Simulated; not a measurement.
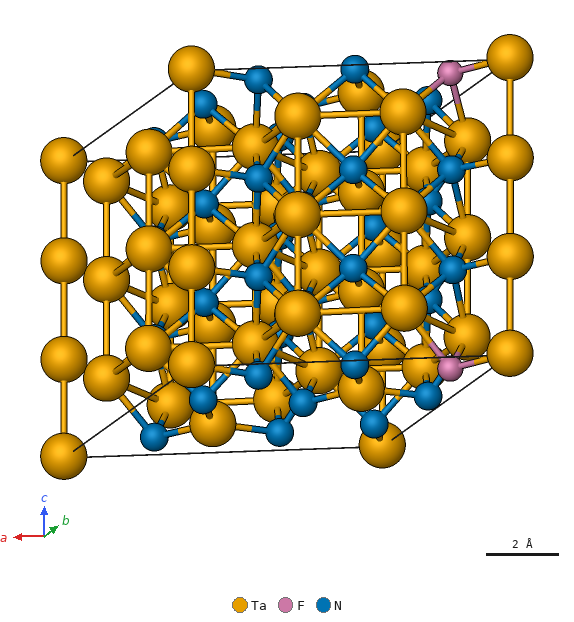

*The starting structure (ball-and-stick view of the cell of the calculation, seen at an oblique angle).*

## Geometry relaxation of Ta$_{27}$N$_{26}$F (part 1 of 4)

System: Ta$_{27}$N$_{26}$F (defect cell, 54 atoms in the cell).
Method: DFT PBE, scalar-relativistic, plane waves, PAW, spin-polarised.

The structure derives from an entry of the Crystallography Open Database.

Log:
```
settings of this run that can trade accuracy for cost: output.eigenvalues: false. Do not mix this run's numbers with those of runs without the same settings; the input reference describes each key
Engine: dft, aarch64-unknown-linux-gnu
Pseudopotentials: kind: paw
Pseudopotential: Ta, paw, valence charge 13, recommended cutoff 420 eV (normal), Ta.paw
Pseudopotential: F, paw, valence charge 7, recommended cutoff 420 eV (normal), F.paw
Pseudopotential: N, paw, valence charge 5, recommended cutoff 420 eV (normal), N.paw
Functional definition: PBE
  parameter kappa = 0.804
  parameter beta = 0.06672455060314922
  exchange = pbe_x(kappa = kappa, mu = beta*pi^2/3)
  correlation = pbe_c(beta = beta)
Crystal: 54 atoms, lattice volume = 612.567 Å³
Basis set: ecut = 420 eV, 11897 PW (Γ), exchange–correlation on 128×128×120 points (8 copies of the dense FFT grid, shifted against one another)
Bands: 300, of which v1, the nominal top of the filled ones, is band 244 counted from 1 (243 counted from 0)
Symmetry: 1 space group operations
Space group: P1 (ITA 1), of the structure as read, at distance tolerance 8.5e-5 Å
Magnetic group: BNS 1.1 (UNI 1), of the structure as read, at distance tolerance 8.5e-5 Å
k-points: 10 of 18 (time reversal used)
Non-local potential: Ta, projectors of the file, l = 0: 3, l = 1: 2, l = 2: 2, l = 3: 1
Non-local potential: F, projectors of the file, l = 0: 2, l = 1: 2, l = 2: 1
Non-local potential: N, projectors of the file, l = 0: 2, l = 1: 2, l = 2: 1
PAW form: soft (Blöchl's): semilocal exchange-correlation on the pseudo side does not see the compensation charge
PAW one-centre angular grid: Ta, 590 points (default); XC on 64 Gauss nodes
PAW one-centre angular grid: F, 110 points (default); XC on 64 Gauss nodes
PAW one-centre angular grid: N, 110 points (default); XC on 64 Gauss nodes
Initial density: superposition of atomic densities (chi_scale 0.1, normalization cell, long waves kept (reshape's long-wave potential 0.39 eV rms))
Starting moments: Σ|m| = 3 μB on 6 of 54 sites
Initial wavefunctions: pseudopotential atomic-orbital guess
Functional: x = pbe(κ = 0.804, μ = 0.2195149727645171), c = pbe(β = 0.06672455060314922)
SCF iter   1: F=—  HF=-279040.187591 eV  |F-HF|=—  |Δ(HF+E_count)|=         —  Δρ=7.71e-2 (↑7.71e-2 ↓6.58e-2)  dr2=2.25e2  dr2_m=3.46e-1  M=0.312 μB ∫|m|=0.832 μB  β_m=0.30  ethr=3.10e-3  ⟨swp⟩=6.3  Hψ=22765  notcnv=0  defer=135
Mixer restart at iter 1: flushing history
preconditioner: auto → Kerker (q_TF=auto, 2.627 Å⁻¹)  [metal: Δε(μ)=0.001 eV  Ē_g=9.991 eV  σ=0.050 eV  W_gap=0.01  n_scr=198 (ndim 8)  ℏωp=24.7 eV  f_vac=0.000  D(μ)=10.13/eV (n_scr^D=58)]
spin=Collinear: Kerker preconditioning applied to the charge; magnetization (m = ρ↑ − ρ↓) channel mixes plain (no charge-response kernel on spin).
SCF iter   2: F=—  HF=-279031.069466 eV  |F-HF|=—  |Δ(HF+E_count)|=    9.12e0  Δρ=3.34e-2 (↑3.34e-2 ↓2.66e-2)  dr2=7.70e1  dr2_m=1.99e-1  M=0.363 μB ∫|m|=0.703 μB  β_m=0.40  ethr=3.10e-3  ⟨swp⟩=3.7  Hψ=12882  notcnv=0  defer=966
SCF iter   3: F=—  HF=-279022.486736 eV  |F-HF|=—  |Δ(HF+E_count)|=    8.58e0  Δρ=1.68e-2 (↑1.68e-2 ↓1.54e-2)  dr2=2.67e1  dr2_m=5.46e-2  M=0.248 μB ∫|m|=0.486 μB  β_m=0.56  ethr=3.10e-3  ⟨swp⟩=5.0  Hψ=10103  notcnv=0  defer=968
SCF iter   4: F=—  HF=-279019.592202 eV  |F-HF|=—  |Δ(HF+E_count)|=    2.89e0  Δρ=6.16e-3 (↑5.80e-3 ↓6.16e-3)  dr2=2.01e0  dr2_m=8.53e-4  M=0.038 μB ∫|m|=0.128 μB  β_m=0.64  ethr=3.10e-3  ⟨swp⟩=6.5  Hψ=12224  notcnv=0  defer=984
SCF iter   5: F=—  HF=-279019.932808 eV  |F-HF|=—  |Δ(HF+E_count)|=   3.41e-1  Δρ=3.27e-3 (↑3.15e-3 ↓3.27e-3)  dr2=4.04e-1  dr2_m=3.24e-4  M=-0.001 μB ∫|m|=0.038 μB  β_m=0.82  ethr=4.12e-4  ⟨swp⟩=7.5  Hψ=15261  notcnv=0  defer=986
SCF iter   6: F=—  HF=-279019.896932 eV  |F-HF|=—  |Δ(HF+E_count)|=   3.59e-2  Δρ=1.02e-3 (↑1.02e-3 ↓9.95e-4)  dr2=9.41e-2  dr2_m=2.55e-5  M=0.008 μB ∫|m|=0.021 μB  β_m=0.84  ethr=8.28e-5  ⟨swp⟩=5.8  Hψ=10859  notcnv=0  defer=983
SCF iter   7: F=—  HF=-279019.904770 eV  |F-HF|=—  |Δ(HF+E_count)|=         —  Δρ=4.20e-4 (↑3.92e-4 ↓4.20e-4)  dr2=1.19e-2  dr2_m=2.62e-6  M=-0.001 μB ∫|m|=0.003 μB  β_m=0.84  ethr=1.93e-5  ⟨swp⟩=3.0  Hψ=8938  notcnv=0  defer=982
Mixer restart at iter 7: flushing history
SCF iter   8: F=—  HF=-279019.908307 eV  |F-HF|=—  |Δ(HF+E_count)|=   3.54e-3  Δρ=2.40e-4 (↑2.40e-4 ↓2.38e-4)  dr2=2.81e-3  dr2_m=1.97e-7  M=-0.000 μB ∫|m|=0.002 μB  β_m=0.92  ethr=2.45e-6  ⟨swp⟩=3.1  Hψ=8911  notcnv=0  defer=981
SCF iter   9: F=—  HF=-279019.907982 eV  |F-HF|=—  |Δ(HF+E_count)|=   3.25e-4  Δρ=1.61e-4 (↑1.61e-4 ↓1.61e-4)  dr2=6.94e-4  dr2_m=9.09e-9  M=-0.000 μB ∫|m|=0.001 μB  β_m=0.81  ethr=5.75e-7  ⟨swp⟩=2.7  Hψ=10351  notcnv=0  defer=977
SCF iter  10: F=—  HF=-279019.907915 eV  |F-HF|=—  |Δ(HF+E_count)|=   6.72e-5  Δρ=5.71e-5 (↑5.70e-5 ↓5.71e-5)  dr2=1.43e-4  dr2_m=1.58e-9  M=-0.000 μB ∫|m|=0.000 μB  β_m=0.90  ethr=1.42e-7  ⟨swp⟩=3.1  Hψ=10729  notcnv=0  defer=975
SCF iter  11: F=—  HF=-279019.907947 eV  |F-HF|=—  |Δ(HF+E_count)|=   3.21e-5  Δρ=1.48e-5 (↑1.47e-5 ↓1.48e-5)  dr2=1.67e-5  dr2_m=8.14e-10  M=-0.000 μB ∫|m|=0.000 μB  β_m=0.95  ethr=2.93e-8  ⟨swp⟩=3.1  Hψ=10419  notcnv=0  defer=975
SCF iter  12: F=-279019.907941 eV  HF=-279019.907949 eV  |F-HF|=7.77e-6  |Δ(HF+E_count)|=   1.60e-6  Δρ=9.17e-6 (↑9.16e-6 ↓9.17e-6)  dr2=8.40e-6  dr2_m=2.29e-11  M=-0.000 μB ∫|m|=0.000 μB  ethr=3.42e-9  ⟨swp⟩=1.6  Hψ=14994  notcnv=0
WARN: the starting moments were not kept: the SCF closed with an absolute magnetisation of 3.5e-5 μB, where they sum to 3 μB in size (6 sites). That is at most 0.1 of that sum. Measured as dr2_m measures the in/out step, that magnetisation stands 2.4e-11 eV from none, at or under the dr2_threshold of 6.3e-5 eV: it is no larger than a step whose dr2_m would equal this threshold. The system may hold no moment; this SCF shows only that its start led to no more than that. To try another start: raise the starting moments (crystal.atoms[].spin, magnetization.per_species, magnetization.initial_magnetization, or on a non-collinear deck that types none of these the spinor_matrix: blocks that start its atoms; where the total moment is fixed, keep their sum and leave initial_magnetization as it is; typed ones take the place of any that the run laid by itself, positive ones on a crystal's lanthanoids without a Hubbard term where scf.initial_density.shell_occupations: [] is typed) or, if the notice of its spin-set hold's release reads "site moments contracting" or "site moments show no strong build", lengthen the hold (scf.mixing.spin_hold: { on: { confirm: 4 } }). Each may lead to a state that holds a moment. A second SCF, from the converged charge density, with the starting moments and any scf.initial_density.shell_occupations laid on it anew, would have followed, and was not run: the deck does not ask for one (magnetization.retry_lost_moments is false, the default). To let it run, set magnetization.retry_lost_moments: true and run the deck again, where that key's refused combinations let it; where memory then withholds it, that run's warning says so.
SCF 1 converged in 12 iterations: F = -279019.907941 eV  dr2 = 8.40e-6
  greatest PAW one-centre occupation: 1.000 electrons in one spin orbital (limit 2), on the Ta atom at site 19 (counted from 0), in its partial waves of l = 0
relax step   1: F+E_penalty+E_count = -279019.90794090 eV  Δ(F+E_penalty+E_count) = +0.000e0 eV  max|allowed force component| = 3.035e0 eV/Å  Δτ_max = 0.0000 Å  (12 SCF iters, dr2 threshold 6.25e-5 eV, accepted)
Initial density: handed on by an earlier stage of this run
Starting moments: Σ|m| = 3 μB on 6 of 54 sites; this step starts from the density that it was given
Initial wavefunctions: those handed on with the density
iter 1 solved again at ethr=2.85e-4 eV; its pass at ethr=3.10e-3 eV (dr2=1.39e0 eV) is discarded
SCF iter   1: F=—  HF=-279020.874596 eV  |F-HF|=—  |Δ(HF+E_count)|=         —  Δρ=6.80e-3 (↑6.30e-3 ↓6.80e-3)  dr2=1.43e0  dr2_m=2.72e-2  M=-0.062 μB ∫|m|=0.107 μB  β_m=0.30  ethr=2.85e-4  ⟨swp⟩=2.5  Hψ=21991  notcnv=0  defer=941
preconditioner: auto → Resta (q_TF=auto, 2.627 Å⁻¹)  ε∞=7.6  [insulator: Δε(μ)=0.061 eV  Ē_g=9.591 eV  σ=0.050 eV  W_gap=0.50  n_scr=198 (ndim 8)  ℏωp=24.7 eV  f_vac=0.000  D(μ)=12.02/eV (n_scr^D=70)  ε∞_Penn≈7.6]
spin=Collinear: Resta preconditioning applied to the charge; magnetization (m = ρ↑ − ρ↓) channel mixes plain (no charge-response kernel on spin).
SCF iter   2: F=—  HF=-279020.732475 eV  |F-HF|=—  |Δ(HF+E_count)|=   1.42e-1  Δρ=4.70e-3 (↑4.35e-3 ↓4.70e-3)  dr2=5.02e-1  dr2_m=1.45e-2  M=-0.056 μB ∫|m|=0.090 μB  β_m=0.54  ethr=2.85e-4  ⟨swp⟩=2.1  Hψ=7461  notcnv=0  defer=971
preconditioner: auto → Kerker (q_TF=auto, 2.627 Å⁻¹)  [metal: Δε(μ)=0.057 eV  Ē_g=9.588 eV  σ=0.050 eV  W_gap=0.47  n_scr=198 (ndim 8)  ℏωp=24.7 eV  f_vac=0.000  D(μ)=12.12/eV (n_scr^D=70)]
spin=Collinear: Kerker preconditioning applied to the charge; magnetization (m = ρ↑ − ρ↓) channel mixes plain (no charge-response kernel on spin).
SCF iter   3: F=—  HF=-279020.660293 eV  |F-HF|=—  |Δ(HF+E_count)|=   7.22e-2  Δρ=1.37e-3 (↑1.28e-3 ↓1.37e-3)  dr2=5.07e-2  dr2_m=1.01e-3  M=-0.039 μB ∫|m|=0.052 μB  β_m=0.75  ethr=1.03e-4  ⟨swp⟩=3.1  Hψ=9366  notcnv=0  defer=980
SCF iter   4: F=—  HF=-279020.656773 eV  |F-HF|=—  |Δ(HF+E_count)|=   3.52e-3  Δρ=3.40e-4 (↑3.11e-4 ↓3.40e-4)  dr2=7.01e-3  dr2_m=1.13e-5  M=-0.024 μB ∫|m|=0.030 μB  β_m=0.80  ethr=1.04e-5  ⟨swp⟩=2.5  Hψ=9772  notcnv=0  defer=976
SCF iter   5: F=—  HF=-279020.656099 eV  |F-HF|=—  |Δ(HF+E_count)|=   6.74e-4  Δρ=1.42e-4 (↑1.30e-4 ↓1.42e-4)  dr2=1.66e-3  dr2_m=4.39e-6  M=-0.016 μB ∫|m|=0.020 μB  β_m=0.84  ethr=1.44e-6  ⟨swp⟩=2.0  Hψ=8366  notcnv=0  defer=976
SCF iter   6: F=—  HF=-279020.656194 eV  |F-HF|=—  |Δ(HF+E_count)|=   9.50e-5  Δρ=7.25e-5 (↑7.25e-5 ↓6.48e-5)  dr2=2.79e-4  dr2_m=9.12e-7  M=-0.009 μB ∫|m|=0.012 μB  β_m=0.92  ethr=3.40e-7  ⟨swp⟩=2.1  Hψ=7916  notcnv=0  defer=976
SCF iter   7: F=—  HF=-279020.656505 eV  |F-HF|=—  |Δ(HF+E_count)|=   3.11e-4  Δρ=4.94e-5 (↑4.94e-5 ↓4.09e-5)  dr2=1.92e-4  dr2_m=4.60e-7  M=-0.007 μB ∫|m|=0.008 μB  β_m=0.96  ethr=5.72e-8  ⟨swp⟩=2.2  Hψ=9606  notcnv=0  defer=976
SCF iter   8: F=—  HF=-279020.656524 eV  |F-HF|=—  |Δ(HF+E_count)|=   1.86e-5  Δρ=2.79e-5 (↑2.79e-5 ↓2.43e-5)  dr2=3.96e-5  dr2_m=2.31e-7  M=-0.005 μB ∫|m|=0.006 μB  β_m=0.94  ethr=3.93e-8  ⟨swp⟩=2.6  Hψ=8754  notcnv=0  defer=976
SCF iter   9: F=-279020.656492 eV  HF=-279020.656528 eV  |F-HF|=3.60e-5  |Δ(HF+E_count)|=   4.42e-6  Δρ=2.36e-5 (↑1.95e-5 ↓2.36e-5)  dr2=3.87e-5  dr2_m=7.24e-8  M=-0.003 μB ∫|m|=0.004 μB  ethr=8.11e-9  ⟨swp⟩=1.8  Hψ=14882  notcnv=0
the starting moments were not kept: the SCF closed with an absolute magnetisation of 4.1e-3 μB, where they sum to 3 μB in size (6 sites). That is at most 0.1 of that sum. Measured as dr2_m measures the in/out step, that magnetisation stands 5.3e-7 eV from none, at or under the dr2_threshold of 1.0e-4 eV: it is no larger than a step whose dr2_m would equal this threshold.
SCF 2 converged in 9 iterations: F = -279020.656492 eV  dr2 = 3.87e-5
  greatest PAW one-centre occupation: 1.000 electrons in one spin orbital (limit 2), on the Ta atom at site 25 (counted from 0), in its partial waves of l = 0
relax step   2: F+E_penalty+E_count = -279020.65649208 eV  Δ(F+E_penalty+E_count) = -7.486e-1 eV  max|allowed force component| = 1.285e0 eV/Å  Δτ_max = 0.1990 Å  (9 SCF iters, dr2 threshold 1.00e-4 eV, accepted)
SCF iter   1: F=—  HF=-279020.966579 eV  |F-HF|=—  |Δ(HF+E_count)|=         —  Δρ=3.34e-3 (↑3.34e-3 ↓3.03e-3)  dr2=3.80e-1  dr2_m=4.94e-3  M=0.000 μB ∫|m|=0.028 μB  β_m=0.30  ethr=7.47e-4  ⟨swp⟩=5.2  Hψ=11457  notcnv=0  defer=980
preconditioner: auto → Resta (q_TF=auto, 2.627 Å⁻¹)  ε∞=7.6  [insulator: Δε(μ)=0.085 eV  Ē_g=9.581 eV  σ=0.050 eV  W_gap=0.52  n_scr=198 (ndim 8)  ℏωp=24.7 eV  f_vac=0.000  D(μ)=12.00/eV (n_scr^D=70)  ε∞_Penn≈7.6]
spin=Collinear: Resta preconditioning applied to the charge; magnetization (m = ρ↑ − ρ↓) channel mixes plain (no charge-response kernel on spin).
SCF iter   2: F=—  HF=-279020.930359 eV  |F-HF|=—  |Δ(HF+E_count)|=   3.62e-2  Δρ=2.29e-3 (↑2.29e-3 ↓2.08e-3)  dr2=1.31e-1  dr2_m=2.63e-3  M=0.001 μB ∫|m|=0.020 μB  β_m=0.53  ethr=7.78e-5  ⟨swp⟩=1.9  Hψ=7265  notcnv=0  defer=981
SCF iter   3: F=—  HF=-279020.907816 eV  |F-HF|=—  |Δ(HF+E_count)|=   2.25e-2  Δρ=6.35e-4 (↑6.35e-4 ↓6.21e-4)  dr2=9.91e-3  dr2_m=2.06e-4  M=0.001 μB ∫|m|=0.008 μB  β_m=0.64  ethr=2.68e-5  ⟨swp⟩=2.1  Hψ=9077  notcnv=0  defer=981
SCF iter   4: F=—  HF=-279020.905915 eV  |F-HF|=—  |Δ(HF+E_count)|=   1.90e-3  Δρ=1.42e-4 (↑1.40e-4 ↓1.42e-4)  dr2=4.81e-4  dr2_m=2.90e-7  M=0.001 μB ∫|m|=0.002 μB  β_m=0.78  ethr=2.03e-6  ⟨swp⟩=2.5  Hψ=9709  notcnv=0  defer=981
SCF iter   5: F=—  HF=-279020.906543 eV  |F-HF|=—  |Δ(HF+E_count)|=   6.28e-4  Δρ=6.60e-5 (↑6.53e-5 ↓6.60e-5)  dr2=2.88e-4  dr2_m=4.35e-8  M=0.001 μB ∫|m|=0.002 μB  β_m=0.89  ethr=9.85e-8  ⟨swp⟩=2.3  Hψ=10090  notcnv=0  defer=981
SCF iter   6: F=—  HF=-279020.906701 eV  |F-HF|=—  |Δ(HF+E_count)|=   1.59e-4  Δρ=3.29e-5 (↑3.23e-5 ↓3.29e-5)  dr2=7.02e-5  dr2_m=1.31e-8  M=0.001 μB ∫|m|=0.001 μB  β_m=0.94  ethr=5.91e-8  ⟨swp⟩=2.8  Hψ=8221  notcnv=0  defer=981
SCF iter   7: F=-279020.906642 eV  HF=-279020.906710 eV  |F-HF|=6.85e-5  |Δ(HF+E_count)|=   8.91e-6  Δρ=2.82e-5 (↑2.82e-5 ↓2.81e-5)  dr2=7.30e-5  dr2_m=4.73e-9  M=0.001 μB ∫|m|=0.001 μB  ethr=1.44e-8  ⟨swp⟩=2.0  Hψ=17372  notcnv=0
the starting moments were not kept: the SCF closed with an absolute magnetisation of 8.7e-4 μB, where they sum to 3 μB in size (6 sites). That is at most 0.1 of that sum. Measured as dr2_m measures the in/out step, that magnetisation stands 2.7e-8 eV from none, at or under the dr2_threshold of 1.0e-4 eV: it is no larger than a step whose dr2_m would equal this threshold.
SCF 3 converged in 7 iterations: F = -279020.906642 eV  dr2 = 7.30e-5
relax step   3: F+E_penalty+E_count = -279020.90664179 eV  Δ(F+E_penalty+E_count) = -2.501e-1 eV  max|allowed force component| = 2.147e-1 eV/Å  Δτ_max = 0.1015 Å  (7 SCF iters, dr2 threshold 1.00e-4 eV, accepted)
```

Cost: the run behind this (54 atoms in its input) took 17 min (wall time) on 8 threads of Arm Neoverse N1, with a peak memory of 7.2 GiB. Command: `dft run input.yaml --threads 8 --pin off --max-ram 16384MiB --backend cpu --events-out ev --progress --plain --runs-dir out`. The host was shared with other jobs. The program was a development build.
